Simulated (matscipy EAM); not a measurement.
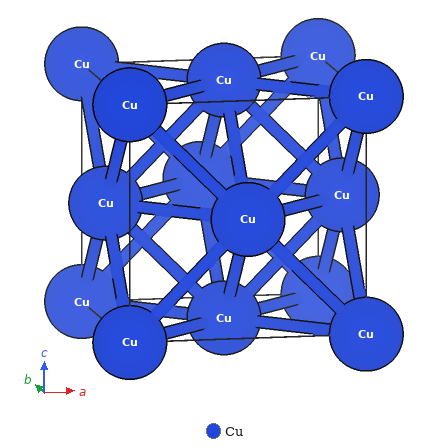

System: Cu, space group Fm-3m (No. 225). The picture shows the conventional cell.

Starting cell:
```
Cu
1.0
     3.61500    0.00000    0.00000
     0.00000    3.61500    0.00000
     0.00000    0.00000    3.61500
Cu
4
Cartesian
  0.0000 0.0000 0.0000
  0.0000 1.8075 1.8075
  1.8075 0.0000 1.8075
  1.8075 1.8075 0.0000
```

Method: interatomic potential or force field; energies at scaled volumes of the given cell, shape and fractions fixed unless a setting frees them, counted from the fit's minimum, third-order Birch-Murnaghan fit (matscipy EAM ASE 3.29.0, matscipy 1.3.0).

```json
{"setting": "method", "value": "EAM"}
{"setting": "potentials", "value": "Cu_smf7.eam"}
```

Predict the energy against volume. The volume takes the values 11.22, 11.52, 11.81, 12.11, 12.40 Å³/atom.

A third-order Birch–Murnaghan fit gives V0 = 11.81 Å³/atom, B0 = 138 GPa and B′ = 4.3. The energy is 13.97 meV/atom at volume 11.22 Å³/atom and 11.70 meV/atom at 12.40 Å³/atom; the lowest computed point is at volume 11.81 Å³/atom (0.00 meV/atom).

```
volume (Å³/atom)  energy (meV/atom)
           11.22              13.97
           11.52               3.34
           11.81               0.00
           12.11               3.05
           12.40              11.70
```

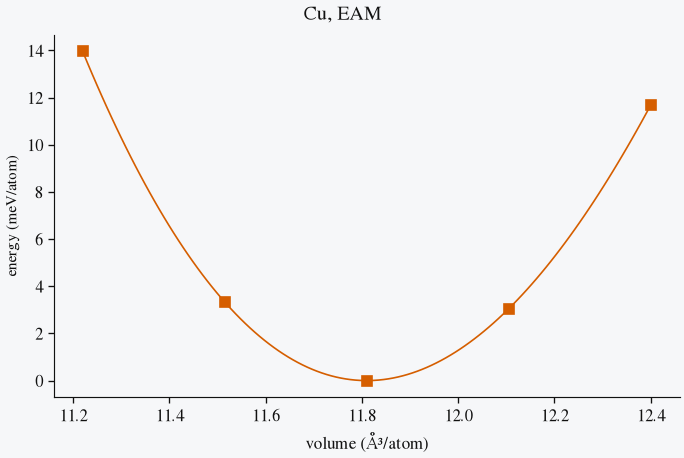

Cost: the matscipy EAM run behind this took 0.72 s on one thread of Intel Xeon 6975P-C (Granite Rapids). The host was shared, so the time is rough.
